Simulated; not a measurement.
# Run report: Sn12ClO23, field-gradient calculation (part 1 of 3)

The run: field-gradient calculation of Sn12ClO23 (defect cell, 36 atoms in the cell). Method and program: DFT, PBE, plane waves, PAW, spin-polarised.

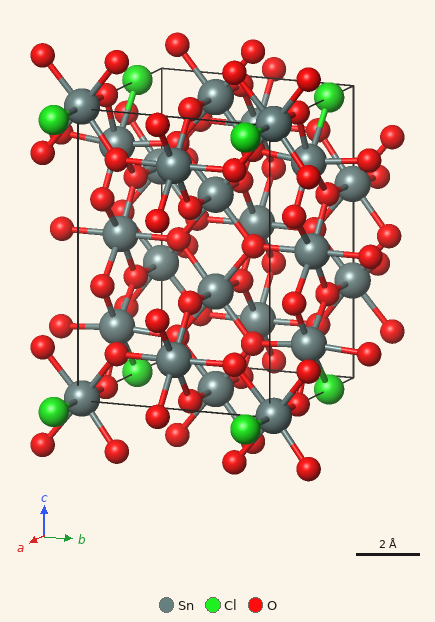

Figure 1. The structure (ball-and-stick view of the cell of the calculation, seen slightly off an axis; bonded neighbours outside the cell are drawn too). An atom can appear more than once, as a periodic image.

## Summary

| quantity | value |
| --- | --- |
| outcome | converged |
| electrons treated | 313 |
| free energy | −86416.3152 eV |
| Fermi energy | 13.029 eV |
| net moment of the cell | 0.00 μB |
| integrated absolute moment | 0.00 μB |
| pressure | 19.67 GPa |
| field gradient V_zz (10²¹ V/m²) | Sn 8.54, Sn 5.87, Sn 5.87, Sn 6.85, Sn 5.52, Sn 5.52, Sn 7.49, Sn 4.93 (the first 8 of 36 sites) |
| largest force (length of the vector) | 0.012 eV/Å |
| hardware | 4 threads of Arm Neoverse V1, 24 GiB of memory available, shared host |
| wall time | 1.9 min (CPU time 7.2 min) |
| peak memory | 2.3 GiB |

Settings chosen away from the usual ones: scf.mixing.algorithm = "msr1", scf.mixing.beta = 0.7. The program warns: the field gradients leave out spin–orbit coupling; some starting moments were not kept.

## Input file
```yaml
crystal:
  lattice:
    - [4.738, 4.738, 0.0]
    - [-4.738, 4.738, 0.0]
    - [0.0, 0.0, 9.5595]
  atoms:
    - { symbol: Sn, position: [-0.0475957046, 0.0, 0.0] }
    - { symbol: Sn, position: [0.0101775268, 0.0, 0.3346311858] }
    - { symbol: Sn, position: [0.0101775268, 0.0, 0.6653688142] }
    - { symbol: Sn, position: [0.5001090388, 0.5, 0.0] }
    - { symbol: Sn, position: [0.5020360283, 0.5, 0.3341836503] }
    - { symbol: Sn, position: [0.5020360283, 0.5, 0.6658163497] }
    - { symbol: Sn, position: [0.5327611007, 0.0, 0.1872385803] }
    - { symbol: Sn, position: [0.4901628334, 0.0, 0.5] }
    - { symbol: Sn, position: [0.5327611007, 0.0, 0.8127614197] }
    - { symbol: Sn, position: [-0.0032092478, 0.5, 0.1673033895] }
    - { symbol: Sn, position: [0.0074356398, 0.5, 0.5] }
    - { symbol: Sn, position: [-0.0032092478, 0.5, 0.8326966105] }
    - { symbol: Cl, position: [0.2910557699, 0.0, 0.0], spin: 1.0 }
    - { symbol: O, position: [0.3109191817, 0.0, 0.3292220185] }
    - { symbol: O, position: [0.3109191817, 0.0, 0.6707779815] }
    - { symbol: O, position: [0.8042526389, 0.5, 0.0] }
    - { symbol: O, position: [0.8067661455, 0.5, 0.3371703922] }
    - { symbol: O, position: [0.8067661455, 0.5, 0.6628296078] }
    - { symbol: O, position: [0.5071035781, 0.3028567976, 0.1682339219] }
    - { symbol: O, position: [0.4941476247, 0.3042311575, 0.5] }
    - { symbol: O, position: [0.5071035781, 0.3028567976, 0.8317660781] }
    - { symbol: O, position: [-0.0205423403, 0.8066488955, 0.1670480232] }
    - { symbol: O, position: [0.0226638154, 0.8044577532, 0.5] }
    - { symbol: O, position: [-0.0205423403, 0.8066488955, 0.8329519768] }
    - { symbol: O, position: [0.6673854186, 0.0, 0.0] }
    - { symbol: O, position: [0.7088407871, 0.0, 0.3513448877] }
    - { symbol: O, position: [0.7088407871, 0.0, 0.6486551123] }
    - { symbol: O, position: [0.1948261334, 0.5, 0.0] }
    - { symbol: O, position: [0.1969131749, 0.5, 0.328918952] }
    - { symbol: O, position: [0.1969131749, 0.5, 0.671081048] }
    - { symbol: O, position: [0.5071035781, 0.6971432024, 0.1682339219] }
    - { symbol: O, position: [0.4941476247, 0.6957688425, 0.5] }
    - { symbol: O, position: [0.5071035781, 0.6971432024, 0.8317660781] }
    - { symbol: O, position: [-0.0205423403, 0.1933511045, 0.1670480232] }
    - { symbol: O, position: [0.0226638154, 0.1955422468, 0.5] }
    - { symbol: O, position: [-0.0205423403, 0.1933511045, 0.8329519768] }
magnetization:
  spin_polarized: true
kpoints:
  mp_grid: { grid: [3, 3, 2] }
scf:
  occupations: { method: fermi_dirac, width: 0.01 }
  mixing: { algorithm: msr1, beta: 0.7 }
hamiltonian:
  xc: pbe
  pseudopotentials: { kind: paw }
output:
  forces: true
  stress: true
  populations: true
  efg:
    quadrupole_moments_barn: { Sn: -0.132, Cl: -0.08112, O: -0.02558 }
    contact_densities: true
  write_density: true
  write_potential: true
  elf: true
  volumetric_format: npy
```

Command:
```bash
dft run input.yaml --threads 4 --pin off --max-ram 10240MiB --backend cpu --events-out ev --progress --plain --runs-dir out
```

## Output
```
Sn: output.efg is read without spin–orbit coupling, which moves field gradients at and beside such atoms by some per cent and up to a factor of two; PAW files take it under magnetization.noncollinear and magnetization.spin_orbit
Engine: dft, aarch64-unknown-linux-gnu
Pseudopotentials: kind: paw
Pseudopotential: Sn, paw, valence charge 14, recommended cutoff 420 eV (normal), Sn.paw
Pseudopotential: Cl, paw, valence charge 7, recommended cutoff 420 eV (normal), Cl.paw
Pseudopotential: O, paw, valence charge 6, recommended cutoff 420 eV (normal), O.paw
Functional definition: PBE
  parameter kappa = 0.804
  parameter beta = 0.06672455060314922
  exchange = pbe_x(kappa = kappa, mu = beta*pi^2/3)
  correlation = pbe_c(beta = beta)
Crystal: 36 atoms, lattice volume = 429.196 Å³
Basis set: ecut = 420 eV, 8439 PW (Γ), exchange–correlation on 90×90×128 points (8 copies of the dense FFT grid, shifted against one another)
Bands: 193, of which v1, the nominal top of the filled ones, is band 157 counted from 1 (156 counted from 0)
Symmetry: 4 space group operations
Space group: Pmm2 (ITA 25), of the structure as read, at distance tolerance 7.5e-5 Å
Magnetic group: BNS 25.57 (UNI 155), of the structure as read, at distance tolerance 7.5e-5 Å
k-points: 8 of 18 (time reversal used)
Non-local potential: Sn, projectors of the file, l = 0: 2, l = 1: 2, l = 2: 2, l = 3: 2
Non-local potential: Cl, projectors of the file, l = 0: 2, l = 1: 2, l = 2: 2
Non-local potential: O, projectors of the file, l = 0: 2, l = 1: 2, l = 2: 1
PAW form: soft (Blöchl's): semilocal exchange-correlation on the pseudo side does not see the compensation charge
PAW one-centre angular grid: Sn, 590 points (default); XC on 64 Gauss nodes
PAW one-centre angular grid: Cl, 110 points (default); XC on 64 Gauss nodes
PAW one-centre angular grid: O, 110 points (default); XC on 64 Gauss nodes
Initial density: superposition of atomic densities (chi_scale 0.1, normalization cell, long waves kept (reshape's long-wave potential 0.13 eV rms))
Starting moments: Σ|m| = 1 μB on 1 of 36 sites
Initial wavefunctions: pseudopotential atomic-orbital guess
Functional: x = pbe(κ = 0.804, μ = 0.2195149727645171), c = pbe(β = 0.06672455060314922)
SCF iter   1: F=—  HF=-86422.805646 eV  |F-HF|=—  |Δ(HF+E_count)|=         —  Δρ=4.50e-2 (↑4.50e-2 ↓4.49e-2)  dr2=2.54e1  dr2_m=2.30e-1  M=0.108 μB ∫|m|=0.192 μB  β_m=0.70  ethr=3.10e-3  ⟨swp⟩=5.8  Hψ=11880  notcnv=0  defer=168
preconditioner: auto → Kerker (q_TF=auto, 2.588 Å⁻¹)  [metal: Δε(μ)=0.021 eV  Ē_g=20.215 eV  σ=0.010 eV  W_gap=0.48  n_scr=122 (ndim 8)  ℏωp=31.7 eV  f_vac=0.000  D(μ)=8.56/eV (n_scr^D=48)]
spin=Collinear: Kerker preconditioning applied to the charge; magnetization (m = ρ↑ − ρ↓) channel mixes plain (no charge-response kernel on spin).
SCF iter   2: F=—  HF=-86416.868914 eV  |F-HF|=—  |Δ(HF+E_count)|=    5.94e0  Δρ=1.97e-2 (↑1.96e-2 ↓1.97e-2)  dr2=3.08e0  dr2_m=3.12e-2  M=0.051 μB ∫|m|=0.089 μB  β_m=0.70  ethr=3.10e-3  ⟨swp⟩=2.6  Hψ=6209  notcnv=0  defer=452
SCF iter   3: F=—  HF=-86416.370457 eV  |F-HF|=—  |Δ(HF+E_count)|=   4.98e-1  Δρ=6.80e-3 (↑6.80e-3 ↓6.80e-3)  dr2=8.11e-1  dr2_m=4.35e-3  M=0.026 μB ∫|m|=0.045 μB  β_m=0.70  ethr=9.83e-4  ⟨swp⟩=2.0  Hψ=3917  notcnv=0  defer=452
SCF iter   4: F=—  HF=-86416.286825 eV  |F-HF|=—  |Δ(HF+E_count)|=   8.36e-2  Δρ=1.95e-3 (↑1.93e-3 ↓1.95e-3)  dr2=7.82e-2  dr2_m=6.53e-4  M=0.014 μB ∫|m|=0.023 μB  β_m=0.70  ethr=2.59e-4  ⟨swp⟩=2.0  Hψ=3920  notcnv=0  defer=452
SCF iter   5: F=—  HF=-86416.316303 eV  |F-HF|=—  |Δ(HF+E_count)|=   2.95e-2  Δρ=7.44e-4 (↑7.33e-4 ↓7.44e-4)  dr2=1.15e-2  dr2_m=1.09e-4  M=0.008 μB ∫|m|=0.012 μB  β_m=0.70  ethr=2.50e-5  ⟨swp⟩=2.3  Hψ=4567  notcnv=0  defer=452
Mixer restart at iter 5: flushing history
spin-set hold released at iteration 5 (site moments contracting): the magnetisation degrees of freedom join the quasi-Newton model from the next iteration; the mixer history was flushed
SCF iter   6: F=—  HF=-86416.316852 eV  |F-HF|=—  |Δ(HF+E_count)|=   5.50e-4  Δρ=3.99e-4 (↑3.80e-4 ↓3.99e-4)  dr2=5.38e-3  dr2_m=1.88e-5  M=0.004 μB ∫|m|=0.007 μB  β_m=0.85  ethr=3.66e-6  ⟨swp⟩=2.0  Hψ=3852  notcnv=0  defer=452
SCF iter   7: F=—  HF=-86416.317164 eV  |F-HF|=—  |Δ(HF+E_count)|=   3.11e-4  Δρ=2.81e-4 (↑2.81e-4 ↓2.81e-4)  dr2=2.63e-3  dr2_m=1.09e-6  M=0.002 μB ∫|m|=0.003 μB  β_m=0.90  ethr=1.72e-6  ⟨swp⟩=2.0  Hψ=3870  notcnv=0  defer=452
SCF iter   8: F=—  HF=-86416.316951 eV  |F-HF|=—  |Δ(HF+E_count)|=   2.13e-4  Δρ=8.56e-5 (↑8.55e-5 ↓8.56e-5)  dr2=4.36e-4  dr2_m=8.18e-7  M=-0.000 μB ∫|m|=0.001 μB  β_m=0.95  ethr=8.39e-7  ⟨swp⟩=2.0  Hψ=3991  notcnv=0  defer=452
SCF iter   9: F=—  HF=-86416.316903 eV  |F-HF|=—  |Δ(HF+E_count)|=   4.78e-5  Δρ=7.24e-5 (↑7.24e-5 ↓7.24e-5)  dr2=1.32e-4  dr2_m=2.85e-8  M=-0.000 μB ∫|m|=0.001 μB  β_m=0.82  ethr=1.39e-7  ⟨swp⟩=2.0  Hψ=4044  notcnv=0  defer=452
SCF iter  10: F=—  HF=-86416.316881 eV  |F-HF|=—  |Δ(HF+E_count)|=   2.15e-5  Δρ=2.34e-5 (↑2.34e-5 ↓2.29e-5)  dr2=4.11e-5  dr2_m=2.04e-8  M=-0.000 μB ∫|m|=0.000 μB  β_m=0.91  ethr=4.22e-8  ⟨swp⟩=2.0  Hψ=4068  notcnv=0  defer=452
SCF iter  11: F=—  HF=-86416.315177 eV  |F-HF|=—  |Δ(HF+E_count)|=   1.70e-3  Δρ=1.70e-5 (↑1.70e-5 ↓1.69e-5)  dr2=1.13e-5  dr2_m=2.76e-9  M=0.000 μB ∫|m|=0.000 μB  β_m=0.88  ethr=1.31e-8  ⟨swp⟩=2.0  Hψ=5175  notcnv=0  defer=452
SCF iter  12: F=—  HF=-86416.315176 eV  |F-HF|=—  |Δ(HF+E_count)|=   1.32e-6  Δρ=7.61e-6 (↑7.61e-6 ↓7.48e-6)  dr2=3.42e-6  dr2_m=1.53e-9  M=0.000 μB ∫|m|=0.000 μB  β_m=0.94  ethr=3.62e-9  ⟨swp⟩=2.0  Hψ=3636  notcnv=0  defer=452
SCF iter  13: F=—  HF=-86416.315176 eV  |F-HF|=—  |Δ(HF+E_count)|=   1.13e-7  Δρ=6.13e-6 (↑6.08e-6 ↓6.13e-6)  dr2=1.23e-6  dr2_m=1.75e-10  M=0.000 μB ∫|m|=0.000 μB  β_m=0.85  ethr=1.09e-9  ⟨swp⟩=2.0  Hψ=3884  notcnv=0  defer=452
SCF iter  14: F=—  HF=-86416.315176 eV  |F-HF|=—  |Δ(HF+E_count)|=   1.30e-7  Δρ=2.72e-6 (↑2.72e-6 ↓2.70e-6)  dr2=5.81e-7  dr2_m=8.18e-11  M=0.000 μB ∫|m|=0.000 μB  β_m=0.88  ethr=3.92e-10  ⟨swp⟩=2.0  Hψ=3926  notcnv=0  defer=452
SCF iter  15: F=—  HF=-86416.315176 eV  |F-HF|=—  |Δ(HF+E_count)|=   1.03e-7  Δρ=1.41e-6 (↑1.41e-6 ↓1.40e-6)  dr2=1.08e-7  dr2_m=3.59e-11  M=-0.000 μB ∫|m|=0.000 μB  β_m=0.94  ethr=1.86e-10  ⟨swp⟩=2.0  Hψ=3559  notcnv=0  defer=452
SCF iter  16: F=-86416.315175 eV  HF=-86416.315176 eV  |F-HF|=1.60e-8  |Δ(HF+E_count)|=   1.28e-8  Δρ=1.07e-6 (↑1.07e-6 ↓1.06e-6)  dr2=2.63e-8  dr2_m=1.10e-11  M=-0.000 μB ∫|m|=0.000 μB  ethr=3.19e-11  ⟨swp⟩=18.8  Hψ=25350  notcnv=0
SCF 1 converged in 16 iterations: F = -86416.315175 eV  dr2 = 2.63e-8
  greatest PAW one-centre occupation: 0.996 electrons in one spin orbital (limit 2), on the Sn atom at site 7 (counted from 0), in its partial waves of l = 2
```

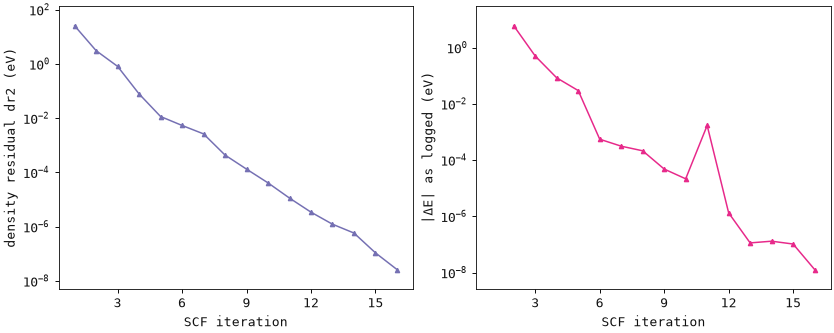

Figure 2. Convergence of the self-consistent field: density residual dr2 and size of the energy change against the SCF iteration. The residual falls at every step.

```
WARN: the starting moments were not kept: the SCF closed with an absolute magnetisation of 1.5e-5 μB, where they sum to 1 μB in size (1 site). That is at most 0.1 of that sum. Measured as dr2_m measures the in/out step, that magnetisation stands 6.3e-12 eV from none, at or under the dr2_threshold of 1.0e-7 eV: it is no larger than a step whose dr2_m would equal this threshold. The system may hold no moment; this SCF shows only that its start led to no more than that. To try another start: raise the starting moments (crystal.atoms[].spin, magnetization.per_species, magnetization.initial_magnetization, or on a non-collinear deck that types none of these the spinor_matrix: blocks that start its atoms; where the total moment is fixed, keep their sum and leave initial_magnetization as it is; typed ones take the place of any that the run laid by itself, positive ones on a crystal's lanthanoids without a Hubbard term where scf.initial_density.shell_occupations: [] is typed) or, if the notice of its spin-set hold's release reads "site moments contracting" or "site moments show no strong build", lengthen the hold (scf.mixing.spin_hold: { on: { confirm: 4 } }). Each may lead to a state that holds a moment. A second SCF, from the converged charge density, with the starting moments and any scf.initial_density.shell_occupations laid on it anew, would have followed, and was not run: the deck does not ask for one (magnetization.retry_lost_moments is false, the default). To let it run, set magnetization.retry_lost_moments: true and run the deck again, where that key's refused combinations let it; where memory then withholds it, that run's warning says so.
SCF converged after 16 iterations
Magnetization: -0.0000 μB (156.5000 up, 156.5000 down)
Absolute magnetization: 0.0000 μB (∫|ρ↑−ρ↓|, with the PAW one-centre terms)
Spin contamination: 0.0000 ħ² per cell (⟨S²⟩ above its minimum at these occupations)
Per-site moments (μB) at R_I (Å): [(-9.229763609462408e-8, 0.7877848623585478), (-1.2892847599230138e-7, 0.8315158389856255), (-1.2892847596728362e-7, 0.8315158389856255), (-2.0468983378732458e-7, 0.8406451068507325), (-1.103020041408393e-7, 0.8423485654789918), (-1.103020040878519e-7, 0.8423485654789918), (-2.0333634393129138e-7, 0.8097040520685989), (-1.1799302132028625e-7, 0.8360327246621474), (-2.0333634387701417e-7, 0.8097040520685993), (-1.2680300399994615e-7, 0.8438629400914837), (-1.009899688101422e-7, 0.8425653831202794), (-1.268030041316511e-7, 0.8438629400914837), (-2.2769406479571177e-7, 0.9360239862769038), (-1.9708906389082187e-7, 0.8303252858134653), (-1.970890639034239e-7, 0.8303252858134653), (-3.7507189023902307e-7, 0.8406451068507325), (-2.120450664307096e-7, 0.8423485654789918), (-2.1204506645297418e-7, 0.8423485654789918), (-2.465026805438266e-7, 0.8434229949529426), (-2.3300599039604199e-7, 0.8409592394254919), (-2.465026805222683e-7, 0.8434229949529426), (-1.5638450744959013e-7, 0.8489231842131184), (-2.5250432757212427e-7, 0.8425653831202795), (-1.563845074270988e-7, 0.8489231842131184), (-2.480782454555772e-7, 0.7877848623585478), (-3.368100507902601e-7, 0.8097040520685989), (-3.368100508541262e-7, 0.8097040520685993), (-2.904658869317302e-7, 0.8437941174672278), (-2.4643522482919233e-7, 0.8436072200892633), (-2.464352248696591e-7, 0.8436072200892633), (-2.465026804988891e-7, 0.8434229949529426), (-2.3300599035157487e-7, 0.8409592394254917), (-2.4650268050196816e-7, 0.8434229949529426), (-1.5638450746513302e-7, 0.8489231842131184), (-2.525043275711206e-7, 0.8425653831202794), (-1.5638450743998358e-7, 0.8489231842131184)]
Free energy (F): -86416.315175 eV
Harris-Foulkes:  -86416.315176 eV  (|F-HF|=1.60e-8)
Internal energy: -86416.312018 eV  (E = F + TS)
E sigma→0 (E₀):  -86416.313597 eV
Entropy (-TS):   -0.003158 eV (-0.088 meV/atom)
Fermi energy:    13.029149 eV
--- Per-component energies (eV) ---
  E_band       = -582.537565
  E_kinetic    = 6522.029459
  E_local      = -16993.634500  (includes V_loc(G=0)·N_el)
  E_nonlocal   = 789.678681
  E_hartree    = 8912.983198
  E_xc         = -6375.985827
  E_vxc        = -3428.416796  (∫ρ·V_xc dr)
  E_paw        = -54074.748181  (= ΣΔE_a)
  E_vpaw       = -5298.214154  (= ΣTr[D̂ρ^β])
  E_aug_tail   = 0.057056  (compensation charges beyond the density's cutoff)
  E_ewald      = -25196.691905
  E_smearing   = -0.003158  (= −TS)
  E_closure    = -0.000000  (closes the sum)
  Σ components = -86416.315175   (vs F -86416.315175, Δ=0.00e0)
```
